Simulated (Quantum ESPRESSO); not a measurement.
## The states of the two spins in Mn3Si

Aim: the densities of states of Mn3Si in the lowest state of several starts.

Main program and level: Quantum ESPRESSO 7.5; PBE; plane waves with GBRV 1.5 PBE potentials, no spin-orbit coupling.

## Step 1: The structure

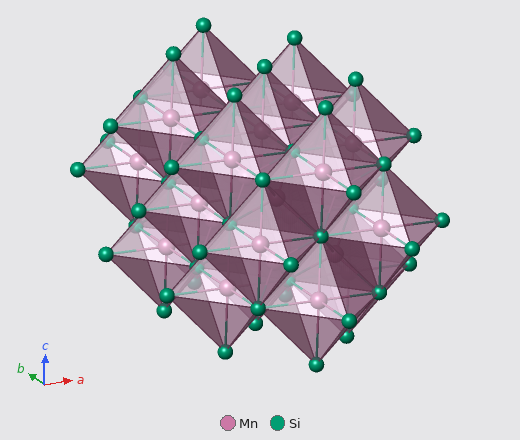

Start, viewed slightly off an axis; manganese pink, silicon teal. 1×2×1 cells are drawn. This picture shows the conventional cell, with its axes. Some periodic images of atoms are drawn too.

The cell comes from the Crystallography Open Database.

## Step 2: The magnetic state

This state came out lowest in a comparison of starts that is told elsewhere.

Input file pw.in:

```
&CONTROL
  calculation = 'scf'
  prefix = 'pwscf'
  outdir = './tmp'
  pseudo_dir = './pseudo'
  disk_io = 'low'
/
&SYSTEM
  ibrav = 0
  celldm(1) = 8
  nat = 4
  ntyp = 2
  ecutwfc = 40
  ecutrho = 280
  nbnd = 43
  occupations = 'smearing'
  smearing = 'fd'
  degauss = 0.00999582
  nspin = 2
  starting_magnetization(1) = 0.2333
  starting_magnetization(2) = 0
/
&ELECTRONS
  conv_thr = 8d-09
  electron_maxstep = 150
  mixing_beta = 0.3
/
ATOMIC_SPECIES
Mn     54.9380 mn_pbe_v1.5.uspp.F.UPF
Si     28.0850 si_pbe_v1.uspp.F.UPF
CELL_PARAMETERS alat
   0.0000000000000    0.6758133053193    0.6758133053193
   0.6758133053193    0.0000000000000    0.6758133053193
   0.6758133053193    0.6758133053193    0.0000000000000
ATOMIC_POSITIONS crystal
Mn      0.5000000000    0.5000000000    0.5000000000
Mn      0.2500000000    0.2500000000    0.2500000000
Mn      0.7500000000    0.7500000000    0.7500000000
Si      0.0000000000    0.0000000000    0.0000000000
K_POINTS automatic
8 8 8 0 0 0
```

Run with:

```console
OMP_NUM_THREADS=1 mpirun -n 2 pw.x -nk 2 -in pw.in > pw.out
```

The log of the run:

```text
Program PWSCF v.7.5 starts

     Message from routine setup:
     using ibrav=0 with symmetry is DISCOURAGED, use correct ibrav instead

     K-points division:     npool     =       2
     Subspace diagonalization in iterative solution of the eigenvalue problem:

     bravais-lattice index     =            0
     lattice parameter (alat)  =       8.0000  a.u.
     unit-cell volume          =     316.0677 (a.u.)^3
     number of atoms/cell      =            4
     number of atomic types    =            2
     number of electrons       =        49.00
     number of Kohn-Sham states=           43
     kinetic-energy cutoff     =      40.0000  Ry
     charge density cutoff     =     280.0000  Ry
     scf convergence threshold =      8.0E-09
     mixing beta               =       0.3000
     number of iterations used =            8  plain     mixing
     Exchange-correlation= SLA  PW   PBE  PBE
                           (   1   4   3   4   0   0   0)

     celldm(1)=   8.000000  celldm(2)=   0.000000  celldm(3)=   0.000000
     celldm(4)=   0.000000  celldm(5)=   0.000000  celldm(6)=   0.000000

     crystal axes: (cart. coord. in units of alat)
               a(1) = (   0.000000   0.675813   0.675813 )
               a(2) = (   0.675813   0.000000   0.675813 )
               a(3) = (   0.675813   0.675813   0.000000 )

     reciprocal axes: (cart. coord. in units 2 pi/alat)
               b(1) = ( -0.739849  0.739849  0.739849 )
               b(2) = (  0.739849 -0.739849  0.739849 )
               b(3) = (  0.739849  0.739849 -0.739849 )

     PseudoPot. # 1 for Mn read from file:
     mn_pbe_v1.5.uspp.F.UPF
     Pseudo is Ultrasoft + core correction, Zval = 15.0

     PseudoPot. # 2 for Si read from file:
     si_pbe_v1.uspp.F.UPF
     Pseudo is Ultrasoft + core correction, Zval =  4.0

     atomic species   valence    mass     pseudopotential
     Mn               15.00    54.93800     Mn( 1.00)
     Si                4.00    28.08500     Si( 1.00)

     Starting magnetic structure
     atomic species   magnetization
     Mn              0.233
     Si              0.000

     48 Sym. Ops., with inversion, found

   Cartesian axes

     site n.     atom                  positions (alat units)
         1        Mn     tau(   1) = (   0.6758133   0.6758133   0.6758133  )
         2        Mn     tau(   2) = (   0.3379067   0.3379067   0.3379067  )
         3        Mn     tau(   3) = (   1.0137200   1.0137200   1.0137200  )
         4        Si     tau(   4) = (   0.0000000   0.0000000   0.0000000  )

     number of k points=    29  Fermi-Dirac smearing, width (Ry)=  0.0100
                       cart. coord. in units 2pi/alat
        k(    1) = (   0.0000000   0.0000000   0.0000000), wk =   0.0019531
        k(    2) = (   0.0924812   0.0924812  -0.0924812), wk =   0.0156250
        k(    3) = (   0.1849623   0.1849623  -0.1849623), wk =   0.0156250
        k(    4) = (   0.2774435   0.2774435  -0.2774435), wk =   0.0156250
        k(    5) = (  -0.3699246  -0.3699246   0.3699246), wk =   0.0078125
        [... 24 further k-points ...]

     Dense  grid:    25101 G-vectors     FFT dimensions: (  45,  45,  45)

     Smooth grid:    10849 G-vectors     FFT dimensions: (  32,  32,  32)

     Check: negative core charge=   -0.000059
     Generating pointlists ...
     new r_m :   0.2414 (alat units)  1.9314 (a.u.) for type    1
     new r_m :   0.2414 (alat units)  1.9314 (a.u.) for type    2

     Initial potential from superposition of free atoms

     starting charge      47.4991, renormalised to      49.0000
     Starting wfcs are   43 randomized atomic wfcs

     Self-consistent Calculation

     iteration #  1     ecut=    40.00 Ry     beta= 0.30
     Davidson diagonalization with overlap
     ethr =  1.00E-02,  avg # of iterations =  4.9

     total energy              =    -642.06115487 Ry
     estimated scf accuracy    <       4.97685197 Ry

     total magnetization       =     4.61 Bohr mag/cell
     absolute magnetization    =     4.82 Bohr mag/cell

     iteration #  2     ecut=    40.00 Ry     beta= 0.30
     Davidson diagonalization with overlap
     ethr =  1.00E-02,  avg # of iterations =  2.0

     total energy              =    -642.94732603 Ry
     estimated scf accuracy    <       1.30725487 Ry

     total magnetization       =     6.78 Bohr mag/cell
     absolute magnetization    =     7.12 Bohr mag/cell

     [... further iterations left out ...]

     iteration # 99     ecut=    40.00 Ry     beta= 0.30
     Davidson diagonalization with overlap
     ethr =  1.59E-10,  avg # of iterations =  2.0

     total energy              =    -643.31759475 Ry
     estimated scf accuracy    <       0.00000002 Ry

     total magnetization       =     1.06 Bohr mag/cell
     absolute magnetization    =     4.45 Bohr mag/cell

     iteration #100     ecut=    40.00 Ry     beta= 0.30
     Davidson diagonalization with overlap
     ethr =  3.22E-11,  avg # of iterations =  2.0

     Magnetic moment per site  (integrated on atomic sphere of radius R)
     atom   1 (R=0.241)  charge= 13.3161  magn=  2.5657
     atom   2 (R=0.241)  charge= 13.3899  magn= -0.7930
     atom   3 (R=0.241)  charge= 13.3899  magn= -0.7930
     atom   4 (R=0.241)  charge=  2.1373  magn=  0.0409

     End of self-consistent calculation

     [... lines left out ...]
     the Fermi energy is    17.1680 ev

!    total energy              =    -643.31759483 Ry
     estimated scf accuracy    <          6.7E-09 Ry
     smearing contrib. (-TS)   =      -0.01430243 Ry
     internal energy E=F+TS    =    -643.30329240 Ry

     The total energy is F=E-TS. E is the sum of the following terms:
     one-electron contribution =    -302.79643975 Ry
     hartree contribution      =     178.62238590 Ry
     xc contribution           =     -84.14460537 Ry
     ewald contribution        =    -434.98463318 Ry

     total magnetization       =     1.06 Bohr mag/cell
     absolute magnetization    =     4.45 Bohr mag/cell

     convergence has been achieved in 100 iterations

=------------------------------------------------------------------------------=
   JOB DONE.
=------------------------------------------------------------------------------=
```

Run time: 3.8 min. Hardware: 2 MPI ranks of Arm Neoverse V2, shared host; peak memory 0.26 GiB; 7.7 min of CPU time.

Spin moment in the atom's sphere by atom:

| atom | spin moment in the atom's sphere (μB) |
| --- | --- |
| Mn1 | 2.57 |
| Mn2 | -0.79 |
| Mn3 | -0.79 |
| Si4 | 0.04 |

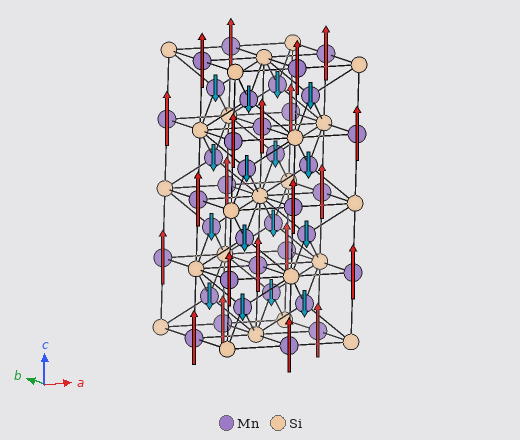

Spin moment in the atom's sphere as arrows, the longest 2.57 μB. Up and down stand for the sign. Arrows give size and sign along the axis of quantisation, drawn up and down the page. Each arrow also spans its atom, so small moments look longer than they are. The two directions have two colours. 1×1×2 conventional cells are drawn. Some periodic images of atoms are drawn too.

Numbers from this step:

```
smearing term TS       : 0.1946 eV
magnetization          : 1.06 μB
absolute magnetization : 4.451 μB
final state            : ferrimagnetic
```

The typed signs were not kept.

## Step 3: Post-processing

Input file projwfc.in:

```
&PROJWFC
  prefix = 'pwscf'
  outdir = './tmp'
  filpdos = 'pdos'
  ngauss = 0
  degauss = 0.01
  DeltaE = 0.05
  Emin = 8.17
  Emax = 22.17
/
```

Run with:

```console
OMP_NUM_THREADS=1 mpirun -n 2 projwfc.x -nk 2 -in projwfc.in > projwfc.out
```

The log of the run:

```text
[banner, memory and clock lines left out]
Program PROJWFC v.7.5 starts

     [... lines left out ...]
     IMPORTANT: XC functional enforced from input :
     Exchange-correlation= PBE
                           (   1   4   3   4   0   0   0)
     Any further DFT definition will be discarded
     Please, verify this is what you really want

     G-vector sticks info

     Check: negative core charge=   -0.000059

     Gaussian broadening (read from input): ngauss,degauss=   0    0.010000

     Calling projwave ....

  Problem Sizes
  natomwfc =           43
  nbnd     =           43
  nkstot   =           58
  npwx     =         1365
  nkb      =           72

     Atomic states used for projection
     (read from pseudopotential files):

     state #   1: atom   1 (Mn ), wfc  1 (l=0 m= 1)
     state #   2: atom   1 (Mn ), wfc  2 (l=1 m= 1)
     state #   3: atom   1 (Mn ), wfc  2 (l=1 m= 2)
     state #   4: atom   1 (Mn ), wfc  2 (l=1 m= 3)
     state #   5: atom   1 (Mn ), wfc  3 (l=0 m= 1)
     state #   6: atom   1 (Mn ), wfc  4 (l=2 m= 1)
     state #   7: atom   1 (Mn ), wfc  4 (l=2 m= 2)
     state #   8: atom   1 (Mn ), wfc  4 (l=2 m= 3)
     state #   9: atom   1 (Mn ), wfc  4 (l=2 m= 4)
     state #  10: atom   1 (Mn ), wfc  4 (l=2 m= 5)
     state #  11: atom   1 (Mn ), wfc  5 (l=1 m= 1)
     state #  12: atom   1 (Mn ), wfc  5 (l=1 m= 2)
     state #  13: atom   1 (Mn ), wfc  5 (l=1 m= 3)
     state #  14: atom   2 (Mn ), wfc  1 (l=0 m= 1)
     state #  15: atom   2 (Mn ), wfc  2 (l=1 m= 1)
     state #  16: atom   2 (Mn ), wfc  2 (l=1 m= 2)
     state #  17: atom   2 (Mn ), wfc  2 (l=1 m= 3)
     state #  18: atom   2 (Mn ), wfc  3 (l=0 m= 1)
     state #  19: atom   2 (Mn ), wfc  4 (l=2 m= 1)
     state #  20: atom   2 (Mn ), wfc  4 (l=2 m= 2)
     state #  21: atom   2 (Mn ), wfc  4 (l=2 m= 3)
     state #  22: atom   2 (Mn ), wfc  4 (l=2 m= 4)
     state #  23: atom   2 (Mn ), wfc  4 (l=2 m= 5)
     state #  24: atom   2 (Mn ), wfc  5 (l=1 m= 1)
     state #  25: atom   2 (Mn ), wfc  5 (l=1 m= 2)
     state #  26: atom   2 (Mn ), wfc  5 (l=1 m= 3)
     state #  27: atom   3 (Mn ), wfc  1 (l=0 m= 1)
     state #  28: atom   3 (Mn ), wfc  2 (l=1 m= 1)
     state #  29: atom   3 (Mn ), wfc  2 (l=1 m= 2)
     state #  30: atom   3 (Mn ), wfc  2 (l=1 m= 3)
     state #  31: atom   3 (Mn ), wfc  3 (l=0 m= 1)
     state #  32: atom   3 (Mn ), wfc  4 (l=2 m= 1)
     state #  33: atom   3 (Mn ), wfc  4 (l=2 m= 2)
     state #  34: atom   3 (Mn ), wfc  4 (l=2 m= 3)
     state #  35: atom   3 (Mn ), wfc  4 (l=2 m= 4)
     state #  36: atom   3 (Mn ), wfc  4 (l=2 m= 5)
     state #  37: atom   3 (Mn ), wfc  5 (l=1 m= 1)
     state #  38: atom   3 (Mn ), wfc  5 (l=1 m= 2)
     state #  39: atom   3 (Mn ), wfc  5 (l=1 m= 3)
     state #  40: atom   4 (Si ), wfc  1 (l=0 m= 1)
     state #  41: atom   4 (Si ), wfc  2 (l=1 m= 1)
     state #  42: atom   4 (Si ), wfc  2 (l=1 m= 2)
     state #  43: atom   4 (Si ), wfc  2 (l=1 m= 3)

 [... projections of the bands left out ...]

Lowdin Charges:

     Atom #   1: total charge =  15.0680, s =  2.3057, p =  7.1636, d =  5.5987,
                 spin up      =   8.9366, s =  1.1704,
                 spin up      =   8.9366, p =  3.6076, pz=  1.2025, px=  1.2025, py=  1.2025,
                 spin up      =   8.9366, d =  4.1587, dz2=  0.9513, dxz=  0.7521, dyz=  0.7521, dx2-y2=  0.9513, dxy=  0.7521,
                 spin down    =   6.1314, s =  1.1353,
                 spin down    =   6.1314, p =  3.5560, pz=  1.1853, px=  1.1853, py=  1.1853,
                 spin down    =   6.1314, d =  1.4400, dz2=  0.1295, dxz=  0.3937, dyz=  0.3937, dx2-y2=  0.1295, dxy=  0.3937,
                 polarization =   2.8053, s =  0.0350, p =  0.0516, d =  2.7187,
     Atom #   2: total charge =  15.4213, s =  2.2952, p =  7.2227, d =  5.9035,
                 spin up      =   7.2551, s =  1.1404,
                 spin up      =   7.2551, p =  3.5923, pz=  1.1974, px=  1.1974, py=  1.1974,
                 spin up      =   7.2551, d =  2.5224, dz2=  0.4978, dxz=  0.5090, dyz=  0.5090, dx2-y2=  0.4978, dxy=  0.5090,
                 spin down    =   8.1662, s =  1.1548,
                 spin down    =   8.1662, p =  3.6303, pz=  1.2101, px=  1.2101, py=  1.2101,
                 spin down    =   8.1662, d =  3.3810, dz2=  0.5233, dxz=  0.7782, dyz=  0.7782, dx2-y2=  0.5233, dxy=  0.7782,
                 polarization =  -0.9110, s = -0.0145, p = -0.0380, d = -0.8586,
     Atom #   3: total charge =  15.4213, s =  2.2952, p =  7.2227, d =  5.9035,
                 spin up      =   7.2551, s =  1.1404,
                 spin up      =   7.2551, p =  3.5923, pz=  1.1974, px=  1.1974, py=  1.1974,
                 spin up      =   7.2551, d =  2.5224, dz2=  0.4978, dxz=  0.5090, dyz=  0.5090, dx2-y2=  0.4978, dxy=  0.5090,
                 spin down    =   8.1662, s =  1.1548,
                 spin down    =   8.1662, p =  3.6303, pz=  1.2101, px=  1.2101, py=  1.2101,
                 spin down    =   8.1662, d =  3.3810, dz2=  0.5233, dxz=  0.7782, dyz=  0.7782, dx2-y2=  0.5233, dxy=  0.7782,
                 polarization =  -0.9110, s = -0.0145, p = -0.0380, d = -0.8586,
     Atom #   4: total charge =   2.9746, s =  0.7605, p =  2.2141, d =  0.0000,
                 spin up      =   1.5259, s =  0.3983,
                 spin up      =   1.5259, p =  1.1276, pz=  0.3759, px=  0.3759, py=  0.3759,
                 spin up      =   1.5259, d =  0.0000, dz2=  0.0000, dxz=  0.0000, dyz=  0.0000, dx2-y2=  0.0000, dxy=  0.0000,
                 spin down    =   1.4487, s =  0.3622,
                 spin down    =   1.4487, p =  1.0865, pz=  0.3622, px=  0.3622, py=  0.3622,
                 spin down    =   1.4487, d =  0.0000, dz2=  0.0000, dxz=  0.0000, dyz=  0.0000, dx2-y2=  0.0000, dxy=  0.0000,
                 polarization =   0.0772, s =  0.0362, p =  0.0410, d =  0.0000,
     Spilling Parameter:   0.0023
```

Elapsed: 1.7 s, on 2 MPI ranks; peak memory 0.08 GiB.

The density of states has structure finer than the step of the table below, so its rows give means over 1 eV, whole bins alone (the curve runs from -9.00 to 5.05 eV). Peaks (eV: height): up -4.1: 2.17, -2.6: 6.12, -0.5: 4.61, 0.9: 3.52; down -2.1: 4.12, -1.3: 4.43, 0.9: 5.59, 1.6: 5.03; Mn1 d up -4.1: 0.766, -2.6: 3.93, -0.6: 1.34, 0.8: 0.62; Mn1 d down -1.7: 1.04, 1.6: 3.28; Mn2 d up -2.7: 0.781, -0.5: 1.43, 0.2: 1.19, 0.9: 1.37.

Gaussian broadening of 0.136 eV on the SCF mesh. Table of density of states by energy, zero at the Fermi level; means over each step; 7 of 8 lines; values in states/eV/cell:

| energy (eV) | up | down | Mn1 d up | Mn1 d down | Mn2 d up | Mn2 d down | Si4 p up |
| --- | --- | --- | --- | --- | --- | --- | --- |
| -8 | 0.0456 | 0.103 | 0.00335 | 0.00447 | 0.00243 | 0.00650 | 5.0e-5 |
| -7 | 0.00936 | 0.00236 | 4.8e-4 | 7.3e-5 | 9.8e-5 | 2.2e-5 | 0.00289 |
| -6 | 0.755 | 0.693 | 0.0665 | 0.0277 | 0.0499 | 0.0551 | 0.223 |
| -5 | 0.669 | 0.554 | 0.138 | 0.0361 | 0.0683 | 0.0731 | 0.178 |
| -4 | 1.53 | 1.59 | 0.493 | 0.153 | 0.189 | 0.312 | 0.340 |
| -3 | 3.06 | 1.48 | 1.64 | 0.154 | 0.467 | 0.472 | 0.129 |
| -2 | 1.78 | 3.14 | 0.726 | 0.723 | 0.337 | 1.03 | 0.0915 |
| -1 | 2.42 | 3.18 | 0.662 | 0.311 | 0.752 | 1.26 | 0.0595 |
| 0 | 2.96 | 0.360 | 0.538 | 0.0151 | 1.10 | 0.162 | 0.0680 |
| 1 | 2.57 | 3.57 | 0.415 | 1.52 | 1.02 | 0.908 | 0.0339 |
| 2 | 1.28 | 2.19 | 0.0895 | 1.35 | 0.426 | 0.284 | 0.116 |
| 3 | 0.643 | 0.824 | 0.0511 | 0.272 | 0.141 | 0.103 | 0.107 |
| 4 | 0.356 | 0.459 | 0.0244 | 0.0799 | 0.0529 | 0.0481 | 0.0910 |

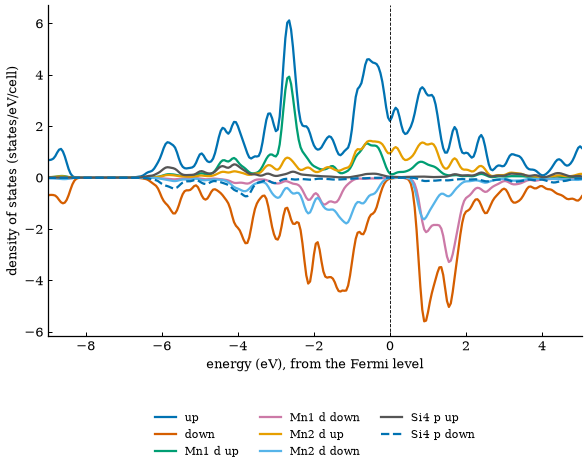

Density of states, plotted against energy. Down spins are drawn negative.

## Step 4: Results

```yaml
state: ferrimagnetic
largest_moment_in_a_sphere: 2.57 μB
```

In words: The most distinct maxima of the density of states (up) lie at -4.10, -2.65, -0.55, 0.85 and 1.70 eV, the highest at -2.65 eV. These are Kohn–Sham states without spin–orbit coupling, on the mesh of the self-consistent run. Energies are free energies at an electronic temperature of 1580 K, which lowers moments and differences where the moments are itinerant.

[Logs and program files are shortened in this print: banners, set-up blocks, solver, clock and traceback lines can be left out without a mark of their own.]

[Logs are printed without paths, hosts, clocks, repeated set-up lines and the standing remarks that a program may print on its own settings, such as how far it seeks lower states.]

[Hosts, paths, dates, database ids (printed as entryN), source tags and the programs' standing remarks are cut or masked in the printed files.]

[Where a cell is said to come from a database of computed structures, the database is the Materials Project.]
